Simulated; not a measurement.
# Density of states of GeI₂

GeI₂, trigonal, space group P3̄m1 (No. 164), a = 4.130 Å and c = 6.790 Å. An LDA calculation by the program (a plane-wave cutoff of 420 eV and 12 × 12 × 4 k-points); the density of states was taken on 12 × 12 × 6 k-points. The curves are smoothed (Gaussian, σ = 0.1 eV). Zero is the top of the valence band.

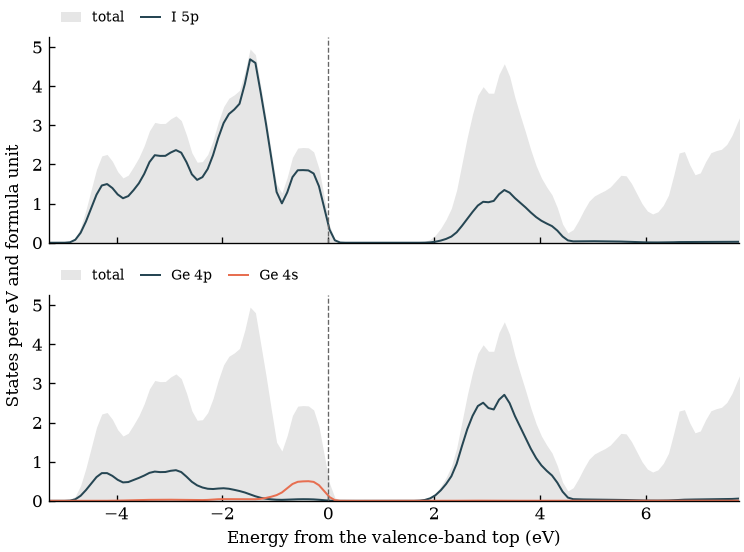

At the top of the valence band, within 1 eV of its edge, the states are mostly I 5p (76 %) with Ge 4s (20 %). Above the gap of 1.8 eV, the first 1.5 eV of empty states are mostly Ge 4p (65 %) with I 5p (25 %). The tallest filled peak in the plot stands near −1.5 eV and is nearly all I 5p (94 %). The upper valence band spans 4.7 eV and holds 12 electrons per formula unit.

LDA as a rule gives too small a gap. The run has no spin–orbit coupling, which matters for I.

Run time: 3.9 s on 8 threads of Arm Neoverse V2, shared host (SCF, fields at the nuclei and DOS, LDA, GeI2, 3 atoms, k-mesh 12×12×4, cutoff 420 eV, dense mesh 12×12×6).
